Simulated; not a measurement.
# MoTe₂: one crystal, several gaps

MoTe₂ (space group P6₃/mmc, No. 194); a = 3.518 Å and c = 13.974 Å. Every run used the same cell, in the unnamed code. The run uses the measured cell.

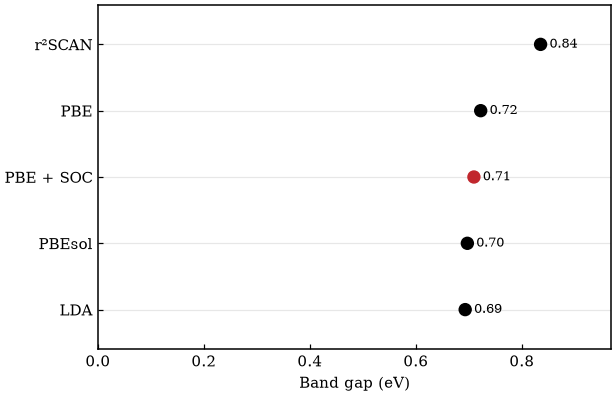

LDA gives the smallest gap, 0.69 eV, and r²SCAN the largest, 0.84 eV. Spin–orbit coupling (SOC) lowers the gap of PBE by 0.01 eV. All place the valence top at Γ and the conduction bottom between Γ and K.

Values given without a source come from calculations.

Wall times in the study that this comes from, which may hold more runs than are used here (LDA, Te2Mo, 6 atoms), all on 4 threads of Arm Neoverse V2, shared host:

| program | run | k-mesh | cutoff | dense mesh | runs | wall time |
| --- | --- | --- | --- | --- | --- | --- |
| unnamed code | SCF | 6×6×2 | 420 eV | – | 1 | 2 s |
| unnamed code | relaxation of atoms | 9×9×2 | 420 eV | – | 1 | 12 s |
| unnamed code | SCF, dense-mesh levels and bands, from a saved state | 9×9×2 | 420 eV | 18×18×4 | 1 | 14 s |
| unnamed code | SCF and states at listed k-points, from a saved state | 9×9×2 | 420 eV | – | 3 | 3.8 to 20 s each |
| BoltzTraP2 | BoltzTraP2 interpolation and integration | – | – | 18×18×4 | 1 | 4.3 s |
| unnamed code | relaxation of atoms and states at listed k-points | 9×9×2 | 420 eV | – | 6 | 10 to 20 s each |
| unnamed code | DFPT phonons | 9×9×2 | 420 eV | – | 1 | 2.8 min |
